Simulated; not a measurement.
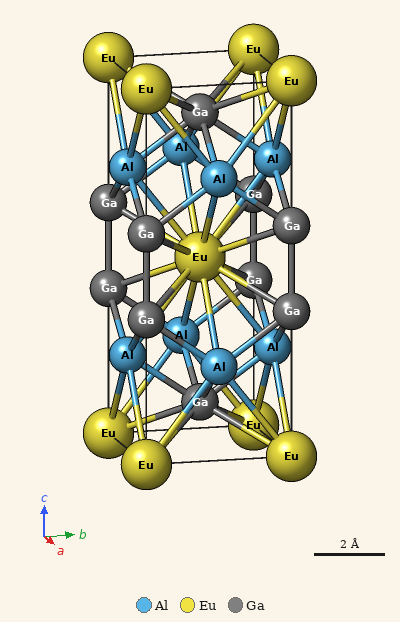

*The structure (ball-and-stick view of the cell 2 times as large as that of the calculation, set on its symmetry axes, seen slightly off an axis). An atom can appear more than once, as a periodic image.*

# Single-point calculation of EuAl2Ga2

System: EuAl2Ga2 (I4/mmm, 5 atoms in the cell).
Method: DFT PBE, scalar-relativistic, plane waves, PAW, spin-polarised.

The structure derives from a Materials Project entry. Figures and captions count atoms from 1; the log counts them from 0 in places.

### Input file
```yaml
crystal:
  lattice:
    - [-2.14324894, 2.14324894, 5.49881354]
    - [2.14324894, -2.14324894, 5.49881354]
    - [2.14324894, 2.14324894, -5.49881354]
  atoms:
    - { symbol: Al, position: [0.75, 0.25, 0.5] }
    - { symbol: Al, position: [0.25, 0.75, 0.5] }
    - { symbol: Eu, position: [0.0, 0.0, 0.0], spin: 7.0 }
    - { symbol: Ga, position: [0.61412168, 0.61412168, 0.0] }
    - { symbol: Ga, position: [0.38587832, 0.38587832, 0.0] }
basis:
  ecutwfc: 420
kpoints:
  mp_grid: { grid: [6, 6, 6] }
hamiltonian:
  xc: pbe
scf:
  occupations: { method: gaussian, width: 0.1 }
  lower_state_search: "off"
output:
  forces: true
  stress: true
  eigenvalues: true
  populations: true
  hubbard: { sites: [{ species: Eu, l: f }] }
magnetization:
  spin_polarized: true
```

Run on 8 threads of Intel Xeon (Granite Rapids), 32 GiB of memory available, shared host.

Command:
```bash
dft run input.yaml --threads 8 --pin off --max-ram 14336MiB --backend cpu --events-out ev --progress --plain --runs-dir out
```

### Output
```
basis.fft_grid_basis auto: the FFT boxes are laid along the combinations [[1, 0, 1], [0, 1, 1], [0, 0, 1]] of the cell's own vectors, 4.286, 4.286 and 6.279 Å long. The dense box has 30×30×45 points. Along the cell's own vectors, as sized, it would have 45×45×45, 2.25 times as many. Of the 16 symmetry operations that the crystal satisfies within crystal.symmetry.tolerance (time reversal apart; of a slab, those that keep its plane) the dense box along the cell's own vectors carries 16, and the one as laid loses 12 of those. basis.fft_grid_basis: typed keeps the cell's own vectors: state it where this run's energies or levels are differenced outside the engine with another run's, or held beside a run that keeps those vectors.
Eu: projections on atomic orbitals take those of the free atom [Kr 4d10] 4f7 5s2 5p6 5d0 6s2, of charge +0.00 (hamiltonian.pseudopotentials.projection_atoms); the dataset's partial waves leave at most 1.0e-3 of an orbital's norm unspanned inside its sphere
Engine: dft, x86_64-unknown-linux-gnu
Pseudopotentials: kind: paw
Pseudopotential: Al, paw, valence charge 3, recommended cutoff 420 eV (normal), Al.paw
Pseudopotential: Eu, paw, valence charge 17, recommended cutoff 420 eV (normal), Eu.paw
Pseudopotential: Ga, paw, valence charge 13, recommended cutoff 420 eV (normal), Ga.paw
Functional definition: PBE
  parameter kappa = 0.804
  parameter beta = 0.06672455060314922
  exchange = pbe_x(kappa = kappa, mu = beta*pi^2/3)
  correlation = pbe_c(beta = beta)
Crystal: 5 atoms, lattice volume = 101.036 Å³
Basis set: ecut = 420 eV, 2003 PW (Γ), FFT grids on a1+a3, a2+a3, a3, exchange–correlation on 60×60×90 points (8 copies of the dense FFT grid, shifted against one another)
Bands: 34, of which v1, the nominal top of the filled ones, is band 25 counted from 1 (24 counted from 0)
Symmetry: 16 space group operations
Space group: I4/mmm (ITA 139), of the structure as read, at distance tolerance 4.7e-5 Å
Magnetic group: BNS 139.531 (UNI 1191), of the structure as read, at distance tolerance 4.7e-5 Å
k-points: 30 of 216
Non-local potential: Al, projectors of the file, l = 0: 2, l = 1: 2, l = 2: 1
Non-local potential: Eu, projectors of the file, l = 0: 3, l = 1: 2, l = 2: 2, l = 3: 3
Non-local potential: Ga, projectors of the file, l = 0: 2, l = 1: 2, l = 2: 3, l = 3: 1
PAW form: soft (Blöchl's): semilocal exchange-correlation on the pseudo side does not see the compensation charge
PAW one-centre angular grid: Al, 110 points (default); XC on 64 Gauss nodes
PAW one-centre angular grid: Eu, 590 points (default); XC on 64 Gauss nodes
PAW one-centre angular grid: Ga, 590 points (default); XC on 64 Gauss nodes
Initial density: superposition of atomic densities (chi_scale 0.1, normalization cell)
Starting moments: Σ|m| = 7 μB on 1 of 5 sites
Initial wavefunctions: pseudopotential atomic-orbital guess
Functional: x = pbe(κ = 0.804, μ = 0.2195149727645171), c = pbe(β = 0.06672455060314922)
SCF iter   1: F=—  HF=-17407.672094 eV  |F-HF|=—  |Δ(HF+E_count)|=         —  Δρ=1.98e-1 (↑1.98e-1 ↓1.53e-1)  dr2=2.72e0  dr2_m=2.83e1  M=7.290 μB ∫|m|=7.513 μB  β_m=1.00  ethr=3.10e-3  ⟨swp⟩=6.3  Hψ=9303  notcnv=0
preconditioner: auto → Kerker (q_TF=auto, 2.418 Å⁻¹)  [metal: Δε(μ)=0.008 eV  Ē_g=11.997 eV  σ=0.100 eV  W_gap=0.05  n_scr=32 (ndim 8)  ℏωp=25.3 eV  f_vac=0.000  D(μ)=1.70/eV (n_scr^D=10)]
spin=Collinear: Kerker preconditioning applied to the charge; magnetization (m = ρ↑ − ρ↓) channel mixes plain (no charge-response kernel on spin).
SCF iter   2: F=—  HF=-17400.877136 eV  |F-HF|=—  |Δ(HF+E_count)|=    6.79e0  Δρ=1.91e-2 (↑1.91e-2 ↓1.88e-2)  dr2=3.43e-1  dr2_m=2.30e-1  M=6.967 μB ∫|m|=7.201 μB  β_m=1.00  ethr=3.10e-3  ⟨swp⟩=3.2  Hψ=5567  notcnv=0  defer=90
SCF iter   3: F=—  HF=-17404.120972 eV  |F-HF|=—  |Δ(HF+E_count)|=    3.24e0  Δρ=1.46e-2 (↑1.46e-2 ↓7.91e-3)  dr2=3.75e-1  dr2_m=2.65e-2  M=6.991 μB ∫|m|=7.206 μB  β_m=1.00  ethr=7.00e-4  ⟨swp⟩=2.3  Hψ=3617  notcnv=0  defer=95
SCF iter   4: F=—  HF=-17406.807845 eV  |F-HF|=—  |Δ(HF+E_count)|=    2.69e0  Δρ=7.66e-2 (↑7.66e-2 ↓4.18e-3)  dr2=5.89e0  dr2_m=1.42e0  M=6.346 μB ∫|m|=6.496 μB  β_m=0.30  ethr=7.00e-4  ⟨swp⟩=3.7  Hψ=5283  notcnv=0  defer=142
SCF iter   5: F=—  HF=-17408.308370 eV  |F-HF|=—  |Δ(HF+E_count)|=    1.50e0  Δρ=5.42e-3 (↑4.63e-3 ↓5.42e-3)  dr2=1.02e-2  dr2_m=2.06e-2  M=6.902 μB ∫|m|=7.091 μB  β_m=1.00  ethr=7.00e-4  ⟨swp⟩=3.1  Hψ=4052  notcnv=0  defer=113
SCF iter   6: F=—  HF=-17408.827582 eV  |F-HF|=—  |Δ(HF+E_count)|=   5.19e-1  Δρ=8.56e-3 (↑8.56e-3 ↓1.78e-3)  dr2=8.89e-2  dr2_m=1.29e-2  M=6.957 μB ∫|m|=7.157 μB  β_m=1.00  ethr=2.08e-5  ⟨swp⟩=2.1  Hψ=3913  notcnv=0  defer=100
SCF iter   7: F=—  HF=-17409.322664 eV  |F-HF|=—  |Δ(HF+E_count)|=   4.95e-1  Δρ=1.64e-3 (↑9.42e-4 ↓1.64e-3)  dr2=3.64e-3  dr2_m=5.82e-4  M=6.911 μB ∫|m|=7.105 μB  β_m=1.00  ethr=2.08e-5  ⟨swp⟩=2.7  Hψ=4113  notcnv=0  defer=101
SCF iter   8: F=—  HF=-17409.531154 eV  |F-HF|=—  |Δ(HF+E_count)|=   2.08e-1  Δρ=1.09e-3 (↑1.09e-3 ↓7.10e-4)  dr2=3.79e-4  dr2_m=7.27e-4  M=6.901 μB ∫|m|=7.093 μB  β_m=0.30  ethr=7.43e-6  ⟨swp⟩=2.2  Hψ=3988  notcnv=0  defer=101
Mixer restart at iter 8: flushing history
spin-set hold released at iteration 8 (site moments contracting): the magnetisation degrees of freedom join the quasi-Newton model from the next iteration; the mixer history was flushed
SCF iter   9: F=—  HF=-17409.615351 eV  |F-HF|=—  |Δ(HF+E_count)|=   8.42e-2  Δρ=1.23e-3 (↑1.23e-3 ↓8.50e-4)  dr2=3.15e-3  dr2_m=1.89e-4  M=6.914 μB ∫|m|=7.108 μB  β_m=0.65  ethr=7.74e-7  ⟨swp⟩=2.5  Hψ=3538  notcnv=0  defer=101
SCF iter  10: F=—  HF=-17409.779194 eV  |F-HF|=—  |Δ(HF+E_count)|=   1.64e-1  Δρ=3.65e-2 (↑3.65e-2 ↓1.29e-3)  dr2=1.33e0  dr2_m=3.15e-1  M=6.697 μB ∫|m|=6.834 μB  β_m=0.38  ethr=7.74e-7  ⟨swp⟩=3.9  Hψ=6221  notcnv=0  defer=120  recentre
SCF iter  11: F=—  HF=-17409.698471 eV  |F-HF|=—  |Δ(HF+E_count)|=   8.07e-2  Δρ=6.02e-4 (↑3.38e-4 ↓6.02e-4)  dr2=4.79e-4  dr2_m=1.10e-4  M=6.910 μB ∫|m|=7.103 μB  β_m=0.54  ethr=7.74e-7  ⟨swp⟩=3.8  Hψ=6116  notcnv=0  defer=134
SCF iter  12: F=—  HF=-17409.698615 eV  |F-HF|=—  |Δ(HF+E_count)|=   1.44e-4  Δρ=8.48e-4 (↑8.48e-4 ↓2.77e-4)  dr2=3.36e-4  dr2_m=2.88e-4  M=6.904 μB ∫|m|=7.095 μB  β_m=0.77  ethr=7.74e-7  ⟨swp⟩=1.6  Hψ=2903  notcnv=0  defer=137
SCF iter  13: F=—  HF=-17409.698645 eV  |F-HF|=—  |Δ(HF+E_count)|=   2.95e-5  Δρ=5.59e-4 (↑5.59e-4 ↓1.16e-4)  dr2=2.13e-4  dr2_m=1.03e-4  M=6.905 μB ∫|m|=7.097 μB  β_m=0.88  ethr=6.85e-7  ⟨swp⟩=1.0  Hψ=1899  notcnv=0  defer=137
SCF iter  14: F=—  HF=-17409.698649 eV  |F-HF|=—  |Δ(HF+E_count)|=   4.13e-6  Δρ=4.02e-4 (↑4.02e-4 ↓2.65e-5)  dr2=1.57e-4  dr2_m=4.13e-5  M=6.905 μB ∫|m|=7.098 μB  β_m=0.94  ethr=4.35e-7  ⟨swp⟩=1.0  Hψ=1899  notcnv=0  defer=137
SCF iter  15: F=—  HF=-17409.698641 eV  |F-HF|=—  |Δ(HF+E_count)|=   8.24e-6  Δρ=2.09e-4 (↑2.09e-4 ↓1.31e-5)  dr2=4.68e-5  dr2_m=1.03e-5  M=6.906 μB ∫|m|=7.099 μB  β_m=0.58  ethr=3.21e-7  ⟨swp⟩=1.0  Hψ=1900  notcnv=0  defer=137
SCF iter  16: F=—  HF=-17409.698647 eV  |F-HF|=—  |Δ(HF+E_count)|=   6.93e-6  Δρ=1.03e-4 (↑1.03e-4 ↓5.08e-6)  dr2=1.23e-5  dr2_m=2.48e-6  M=6.907 μB ∫|m|=7.100 μB  β_m=0.36  ethr=9.56e-8  ⟨swp⟩=1.0  Hψ=1945  notcnv=0  defer=137
SCF iter  17: F=—  HF=-17409.698646 eV  |F-HF|=—  |Δ(HF+E_count)|=   9.67e-7  Δρ=2.79e-5 (↑2.79e-5 ↓3.58e-6)  dr2=1.03e-6  dr2_m=1.86e-7  M=6.907 μB ∫|m|=7.100 μB  β_m=0.31  ethr=2.51e-8  ⟨swp⟩=1.0  Hψ=1901  notcnv=0  defer=137
SCF iter  18: F=-17409.698646 eV  HF=-17409.698646 eV  |F-HF|=1.34e-9  |Δ(HF+E_count)|=   7.33e-8  Δρ=2.20e-6 (↑1.23e-6 ↓2.20e-6)  dr2=1.05e-8  dr2_m=1.41e-9  M=6.907 μB ∫|m|=7.100 μB  ethr=2.04e-10  ⟨swp⟩=10.6  Hψ=10020  notcnv=0
SCF 1 converged in 18 iterations: F = -17409.698646 eV  dr2 = 1.05e-8
  greatest PAW one-centre occupation: 1.000 electrons in one spin orbital (limit 2), on the Eu atom at site 2 (counted from 0), in its partial waves of l = 0
```

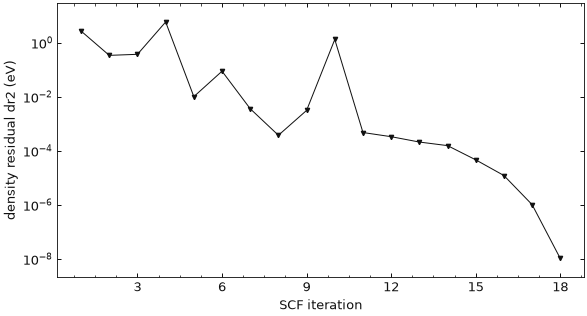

*Convergence of the self-consistent field: density residual dr2 against the SCF iteration.*

The residual falls unevenly and jumps up by a factor of two or more 4 times on the way down.

```
SCF converged after 18 iterations
Magnetization: 6.9074 μB (27.9537 up, 21.0463 down)
Absolute magnetization: 7.1014 μB (∫|ρ↑−ρ↓|, with the PAW one-centre terms)
Spin contamination: 0.0780 ħ² per cell (⟨S²⟩ above its minimum at these occupations)
Per-site moments (μB) at R_I (Å): [(-0.016699236206402474, 1.077767488170361), (-0.01669923620640252, 1.077767488170361), (6.762166609511452, 1.3532406192159512), (-0.00965222208101326, 1.0354308346660532), (-0.009652222081013167, 1.0354308346660532)]
Free energy (F): -17409.698646 eV
Harris-Foulkes:  -17409.698646 eV  (|F-HF|=1.34e-9)
Internal energy: -17409.690025 eV  (E = F + TS)
E sigma→0 (E₀):  -17409.694336 eV
Entropy (-TS):   -0.008621 eV (-1.724 meV/atom)
Fermi energy:    10.245712 eV
--- Per-component energies (eV) ---
  E_band       = -53.605497
  E_kinetic    = 632.705673
  E_local      = -6235.273243  (includes V_loc(G=0)·N_el)
  E_nonlocal   = 1331.452140
  E_hartree    = 2817.929879
  E_xc         = -398.559223
  E_vxc        = -381.557303  (∫ρ·V_xc dr)
  E_paw        = -11290.949844  (= ΣΔE_a)
  E_vpaw       = -1036.792327  (= ΣTr[D̂ρ^β])
  E_aug_tail   = -0.000208  (compensation charges beyond the density's cutoff)
  E_ewald      = -4266.995200
  E_smearing   = -0.008621  (= −TS)
  E_closure    = 0.000000  (closes the sum)
  Σ components = -17409.698646   (vs F -17409.698646, Δ=0.00e0)
--- Forces (eV/Å), atoms counted from 1 ---
  atom   1  Al     0.00000000    -0.00000000     0.00000000
  atom   2  Al    -0.00000000    -0.00000000    -0.00000000
  atom   3  Eu     0.00000000    -0.00000000     0.00000000
  atom   4  Ga    -0.00000000    -0.00000000    -0.04450485
  atom   5  Ga     0.00000000    -0.00000000     0.04450485
  max |Σ_I F_I| component: 1.39e-17 eV/Å
--- Stress (GPa, compression-positive) ---
        0.370536       0.000000      -0.000000
        0.000000       0.370536      -0.000000
       -0.000000      -0.000000       0.646567
  P = ⅓ Tr σ = 0.4625 GPa (4.625 kbar)
--- Band table (eV; the first three rows and the last of 60) ---
  k-point 0 ↑: bands = ["-31.1443", "-9.9507", "-9.8680", "-9.8680", "-4.8390", "-4.7251", "-4.7251", "-4.6596", "-4.6389", "-4.6329", "-4.5982", "-4.5800", "-4.5800", "-4.4856", "-0.1420", "4.4387", "5.0764", "7.8315", "7.8315", "9.1347", "9.5659", "9.5659", "9.6836", "9.7883", "9.7883", "9.8071", "9.8181", "10.2046", "10.7424", "10.8402", "10.8402", "13.1318", "13.1632", "14.3783"]
  k-point 1 ↑: bands = ["-31.1427", "-9.9430", "-9.8987", "-9.8928", "-4.8382", "-4.7374", "-4.7251", "-4.6516", "-4.6322", "-4.6286", "-4.6022", "-4.5824", "-4.5752", "-4.4839", "0.3206", "4.2738", "5.3517", "6.3153", "7.6487", "8.5737", "8.6278", "9.7428", "9.7454", "9.7831", "9.7950", "9.7974", "9.8289", "9.9171", "11.7238", "11.8817", "12.3174", "12.5890", "13.4900", "14.1186"]
  k-point 2 ↑: bands = ["-31.1395", "-9.9484", "-9.9419", "-9.9303", "-4.8369", "-4.7515", "-4.7249", "-4.6374", "-4.6310", "-4.6173", "-4.6041", "-4.5883", "-4.5669", "-4.4785", "1.5131", "4.0272", "5.0241", "5.0578", "7.5610", "7.6335", "7.9036", "9.6880", "9.7483", "9.7720", "9.7867", "9.8037", "9.8138", "9.8406", "10.8721", "11.7879", "12.3075", "13.5608", "14.0830", "14.3474"]
  k-point 29 ↓: bands = ["-28.1002", "-7.7217", "-7.5972", "-7.5972", "-4.8483", "-4.7413", "-4.7413", "-4.6709", "-4.6304", "-4.6264", "-4.6049", "-4.5656", "-4.5656", "-4.4780", "0.7346", "1.9040", "7.9085", "7.9085", "8.6270", "9.2817", "9.8343", "11.0518", "11.0518", "11.2513", "12.6505", "13.1951", "13.6813", "13.6813", "14.2439", "14.2791", "14.5732", "14.5732", "14.6635", "14.7865"]
--- Löwdin populations: 5 sites ---
  site symbol       q [e]    m [muB]
     0     Al      2.7040    -0.0245
     1     Al      2.7040    -0.0245
     2     Eu     16.8211     6.9947
     3     Ga     13.3366    -0.0221
     4     Ga     13.3366    -0.0221
  spilling = 0.001996 (of n_electrons = 49.000000)
--- Occupation matrices: 1 shell (Löwdin-built; ε = 2.00e-2, provisional) ---
  Eu2 f_4F: site group D4h (4/mmm)
  Eu2 f_4F up     Tr n = 6.7984  λ = 0.933 0.973 0.973 0.977 0.979 0.981 0.981  [xyz 1.00 B1u(1.00) | 6× z3 0.17 Eu(0.67)]
  Eu2 f_4F dn     Tr n = 0.0306  λ = 0.002 0.002 0.004 0.005 0.005 0.006 0.007  [7× z3 0.14 Eu(0.57)]
  Tr n, λ and their labels are of the run-group-symmetrised matrices; stabiliser: 16 of 32 elements of G0×{1,Θ} (closed), max defect 4.1e-15 at τ = 4.2e-3
```

### File populations.tsv
```
# site	symbol	l	j	q_up	q_dn
# orbitals = lowdin
# n_electrons = 49.000000
# spilling = 0.001996
# projection_atom_Eu: [Kr 4d10] 4f7 5s2 5p6 5d0 6s2
0	Al	0_3S	-	0.376136	0.394441
0	Al	1_3P	-	0.963603	0.969825
1	Al	0_3S	-	0.376136	0.394441
1	Al	1_3P	-	0.963603	0.969825
2	Eu	0_5S	-	0.958396	0.964287
2	Eu	0_6S	-	0.153586	0.131407
2	Eu	1_5P	-	2.985251	2.977265
2	Eu	2_5D	-	1.012231	0.809652
2	Eu	3_4F	-	6.798423	0.030553
3	Ga	0_4S	-	0.521823	0.523988
3	Ga	1_4P	-	1.147699	1.168142
3	Ga	2_3D	-	4.987721	4.987188
4	Ga	0_4S	-	0.521823	0.523988
4	Ga	1_4P	-	1.147699	1.168142
4	Ga	2_3D	-	4.987721	4.987188
```

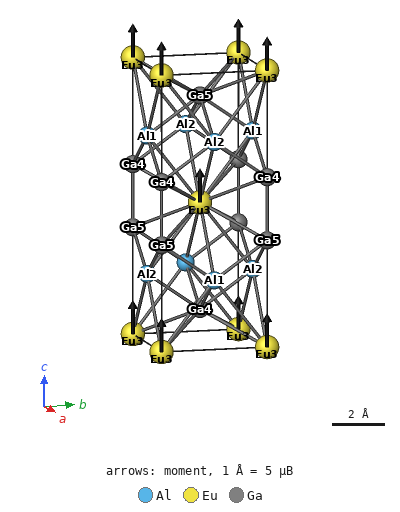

*Magnetic moments of the sites as black arrows (ball-and-stick view of the cell 2 times as large as that of the calculation, set on its symmetry axes, seen slightly off an axis; atoms are numbered from 1 in the order of the input); small moments hardly show. The run is collinear, so the axis drawn is arbitrary.*

Site moments: Eu3 (6.76 μB). They are counted near the atoms and needn't add up to the moment of the cell.

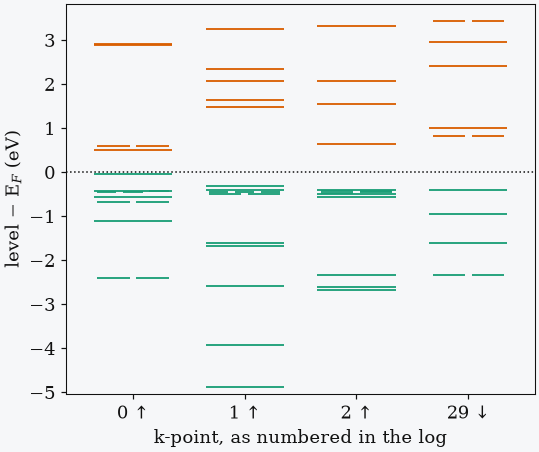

*Kohn–Sham levels near the Fermi level (dotted) at the few k-points that the log prints; levels within 0.02 eV of each other stand side by side.*

The system is metallic on the full mesh.

### Results in brief

| quantity | value |
| --- | --- |
| outcome | converged |
| space group (tolerance 0.01 Å) | I4/mmm (139) |
| electrons treated | 49 |
| free energy | −17409.6986 eV |
| Fermi energy | 10.246 eV |
| gap on the k-point mesh | none (metallic) |
| net moment of the cell | 6.91 μB |
| integrated absolute moment | 7.10 μB |
| pressure | 0.46 GPa |
| largest force (length of the vector) | 0.045 eV/Å |
| wall time | 2.1 s (CPU time 13 s) |
| peak memory | 0.67 GiB |

### Remarks

The electronic state found may not be the lowest one.
